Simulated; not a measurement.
**Single-point calculation, with input and output: GaP**

The run: single-point calculation of GaP (P6₃mc, 4 atoms in the cell). Method and program: DFT PBE, scalar-relativistic, plane waves, PAW, no spin polarisation.

The structure derives from a Materials Project entry. It belongs to a series of runs on one base structure; here: the second end member. Figures and captions count atoms from 1; the log counts them from 0 in places.

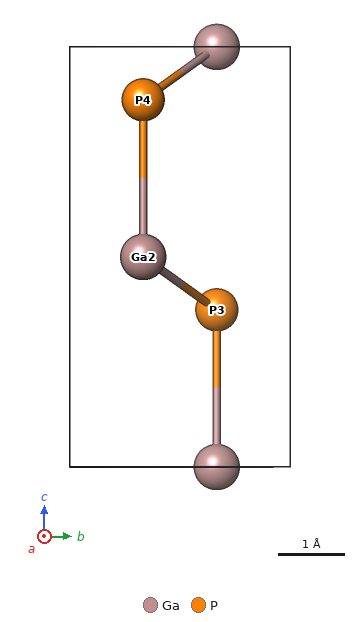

**Figure 1.** The structure (ball-and-stick view of the cell of the calculation, along the a axis; atoms are numbered from 1 in the order of the input).

Results in brief

- outcome: converged
- space group (tolerance 0.01 Å): P6₃mc (186)
- electrons treated: 36
- free energy: −9079.0640 eV
- Fermi energy: 7.310 eV
- gap on the k-point mesh: 1.26 eV
- pressure: −0.75 GPa
- largest force (length of the vector): 0.006 eV/Å
- hardware: 2 threads of Arm Neoverse V2, 24 GiB of memory available, shared host
- wall time: 1.5 s (CPU time 2.9 s)
- peak memory: 0.31 GiB

The input
```yaml
crystal:
  lattice:
    - [3.8946590153, 0.0, 0.0]
    - [-1.9473295077, 3.3728736463, 0.0]
    - [0.0, 0.0, 6.4182957927]
  atoms:
    - { symbol: Ga, position: [0.3333333333, 0.6666666667, 0.9999088534] }
    - { symbol: Ga, position: [0.6666666667, 0.3333333333, 0.4999088534] }
    - { symbol: P, position: [0.3333333333, 0.6666666667, 0.3740911466] }
    - { symbol: P, position: [0.6666666667, 0.3333333333, 0.8740911466] }
basis:
  ecutwfc: 420
kpoints:
  mp_grid: { grid: [6, 6, 4] }
hamiltonian:
  xc: pbe
scf:
  occupations: { method: gaussian, width: 0.1 }
output:
  forces: true
  stress: true
  eigenvalues: true
```

Run as:
```bash
dft run input.yaml --threads 2 --pin off --max-ram 5120MiB --backend cpu --events-out ev --progress --plain --runs-dir out
```

The program's output
```
Engine: dft, aarch64-unknown-linux-gnu
Pseudopotentials: kind: paw
Pseudopotential: Ga, paw, valence charge 13, recommended cutoff 420 eV (normal), Ga.paw
Pseudopotential: P, paw, valence charge 5, recommended cutoff 420 eV (normal), P.paw
Functional definition: PBE
  parameter kappa = 0.804
  parameter beta = 0.06672455060314922
  exchange = pbe_x(kappa = kappa, mu = beta*pi^2/3)
  correlation = pbe_c(beta = beta)
Crystal: 4 atoms, lattice volume = 84.312 Å³
Basis set: ecut = 420 eV, 1677 PW (Γ), exchange–correlation on 54×54×90 points (8 copies of the dense FFT grid, shifted against one another)
Bands: 22, of which v1, the nominal top of the filled ones, is band 18 counted from 1 (17 counted from 0)
Symmetry: 12 space group operations
Space group: P63mc (ITA 186), of the structure as read, at distance tolerance 4.4e-5 Å
k-points: 21 of 144 (time reversal used)
Non-local potential: Ga, projectors of the file, l = 0: 2, l = 1: 2, l = 2: 3, l = 3: 1
Non-local potential: P, projectors of the file, l = 0: 2, l = 1: 2, l = 2: 2
PAW form: soft (Blöchl's): semilocal exchange-correlation on the pseudo side does not see the compensation charge
PAW one-centre angular grid: Ga, 590 points (default); XC on 64 Gauss nodes
PAW one-centre angular grid: P, 110 points (default); XC on 64 Gauss nodes
Initial density: superposition of atomic densities (neutral atoms: chi_scale 0, normalization atom), corrected by the library's trained network
Initial wavefunctions: pseudopotential atomic-orbital guess
Functional: x = pbe(κ = 0.804, μ = 0.2195149727645171), c = pbe(β = 0.06672455060314922)
SCF iter   1: F=—  HF=-9079.066799 eV  |F-HF|=—  |Δ(HF+E_count)|=         —  Δρ=1.31e-3  dr2=1.97e-3  ethr=1.77e-3  ⟨swp⟩=6.1  Hψ=2282  notcnv=0
preconditioner: auto → Resta (q_TF=auto, 2.368 Å⁻¹)  ε∞=4.1  [insulator: Δε(μ)=1.252 eV  Ē_g=13.777 eV  σ=0.100 eV  W_gap=1.00  n_scr=22 (ndim 8)  ℏωp=24.3 eV  f_vac=0.027  D(μ)=0.00/eV (n_scr^D=0)  ε∞_Penn≈4.1]
SCF iter   2: F=—  HF=-9079.064000 eV  |F-HF|=—  |Δ(HF+E_count)|=   2.80e-3  Δρ=8.14e-4  dr2=4.53e-4  ethr=5.47e-6  ⟨swp⟩=2.9  Hψ=1062  notcnv=0
SCF iter   3: F=—  HF=-9079.063905 eV  |F-HF|=—  |Δ(HF+E_count)|=   9.45e-5  Δρ=3.47e-4  dr2=1.41e-4  ethr=1.26e-6  ⟨swp⟩=2.0  Hψ=672  notcnv=0
SCF iter   4: F=—  HF=-9079.063977 eV  |F-HF|=—  |Δ(HF+E_count)|=   7.22e-5  Δρ=1.54e-4  dr2=2.84e-5  ethr=3.91e-7  ⟨swp⟩=2.1  Hψ=584  notcnv=0
SCF iter   5: F=—  HF=-9079.064007 eV  |F-HF|=—  |Δ(HF+E_count)|=   2.95e-5  Δρ=5.17e-5  dr2=2.44e-6  ethr=7.88e-8  ⟨swp⟩=2.0  Hψ=630  notcnv=0
SCF iter   6: F=-9079.064009 eV  HF=-9079.064009 eV  |F-HF|=4.08e-9  |Δ(HF+E_count)|=   2.59e-6  Δρ=9.14e-6  dr2=5.16e-8  ethr=2.78e-10  ⟨swp⟩=6.0  Hψ=2558  notcnv=0
SCF 1 converged in 6 iterations: F = -9079.064009 eV  dr2 = 5.16e-8
  greatest PAW one-centre occupation: 0.994 electrons in one spin orbital (limit 2), on the Ga atom at site 1 (counted from 0), in its partial waves of l = 2
SCF converged after 6 iterations
Free energy (F): -9079.064009 eV
Harris-Foulkes:  -9079.064009 eV  (|F-HF|=4.08e-9)
Internal energy: -9079.064009 eV  (E = F + TS)
E sigma→0 (E₀):  -9079.064009 eV
Fermi energy:    7.309971 eV
--- Per-component energies (eV) ---
  E_band       = -131.229483
  E_kinetic    = 370.246553
  E_local      = -4460.167016  (includes V_loc(G=0)·N_el)
  E_nonlocal   = 917.777783
  E_hartree    = 2058.302016
  E_xc         = -260.282593
  E_vxc        = -236.379710  (∫ρ·V_xc dr)
  E_paw        = -5117.423890  (= ΣΔE_a)
  E_vpaw       = -839.300975  (= ΣTr[D̂ρ^β])
  E_aug_tail   = -0.000206  (compensation charges beyond the density's cutoff)
  E_ewald      = -2587.516657
  E_smearing   = -0.000000  (= −TS)
  E_closure    = 0.000000  (closes the sum)
  Σ components = -9079.064009   (vs F -9079.064009, Δ=0.00e0)
--- Forces (eV/Å), atoms counted from 1 ---
  atom   1  Ga     0.00000000     0.00000000     0.00590819
  atom   2  Ga    -0.00000000    -0.00000000     0.00590819
  atom   3  P      0.00000000     0.00000000    -0.00591593
  atom   4  P     -0.00000000    -0.00000000    -0.00591593
  max |Σ_I F_I| component: 1.55e-5 eV/Å
--- Stress (GPa, compression-positive) ---
       -0.683196      -0.000000       0.000000
       -0.000000      -0.683196      -0.000000
        0.000000      -0.000000      -0.893075
  P = ⅓ Tr σ = -0.7532 GPa (-7.532 kbar)
--- Band table (eV; the first three rows and the last of 21) ---
  k-point 0: bands = ["-7.9607", "-7.8907", "-7.8863", "-7.8863", "-7.8736", "-7.8736", "-7.8114", "-7.8114", "-7.7939", "-7.7939", "-5.6181", "-3.6950", "0.1690", "5.5024", "5.5024", "6.5156", "6.6777", "6.6777", "7.9368", "8.1901", "10.3479", "10.3479"]
  k-point 1: bands = ["-7.9508", "-7.9014", "-7.8849", "-7.8849", "-7.8759", "-7.8759", "-7.8084", "-7.8084", "-7.7961", "-7.7961", "-5.4283", "-4.1430", "0.9738", "4.8974", "5.6421", "5.6421", "6.4612", "6.4612", "8.1337", "9.1281", "10.5539", "10.5539"]
  k-point 2: bands = ["-7.9266", "-7.9266", "-7.8808", "-7.8808", "-7.8808", "-7.8808", "-7.8019", "-7.8019", "-7.8019", "-7.8019", "-4.8895", "-4.8895", "2.7588", "2.7588", "6.0154", "6.0154", "6.0154", "6.0154", "8.6839", "8.6839", "11.0916", "11.0916"]
  k-point 20: bands = ["-7.9716", "-7.9716", "-7.8560", "-7.8560", "-7.8527", "-7.8527", "-7.8057", "-7.8057", "-7.8042", "-7.8042", "-3.0026", "-3.0026", "0.1732", "0.1732", "2.9314", "2.9314", "5.0287", "5.0287", "9.1075", "9.1075", "11.5180", "11.5180"]
```

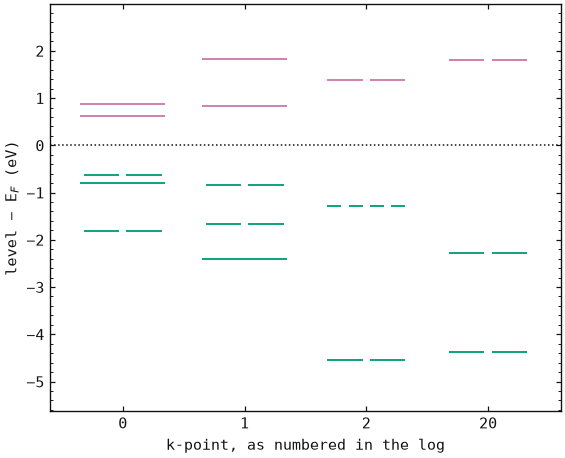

**Figure 2.** Kohn–Sham levels near the Fermi level (dotted) at the few k-points that the log prints; levels within 0.02 eV of each other stand side by side. Among these points the highest filled and lowest empty levels are 1.26 eV apart, which is the gap on the mesh.
